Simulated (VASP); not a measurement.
# Which axis? Three views of FeNi

Tetrataenite (FeNi) in the tetragonal space group P4/mmm, with a = 2.467 Å and c = 3.534 Å. This is the relaxed structure, by PBEsol in VASP.

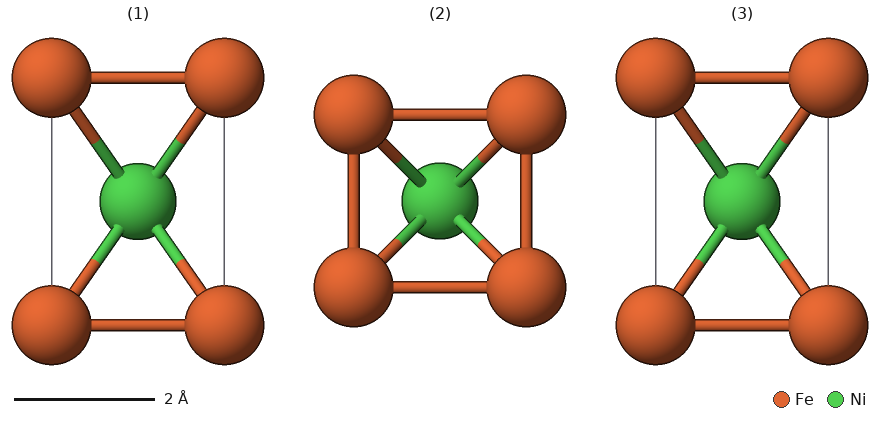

## Exercises

1. Which panel looks down c?

## Answers

1. Panel (2). Down c the outline of a tetragonal cell is a square, 2.47 Å on a side. The other two show rectangles of 2.47 by 3.53 Å.

Atoms that lie behind one another merge in such a view: the 9 balls drawn show at 5 places down a, 5 places down b and 5 places down c.

Run time: 4.3 min on 4 MPI ranks of AMD EPYC 7R43 (Zen 3), shared host (VASP, cell relaxation, PBEsol, spin-polarised, FeNi, 2 atoms, k-mesh 18×18×12, cutoff 450 eV).
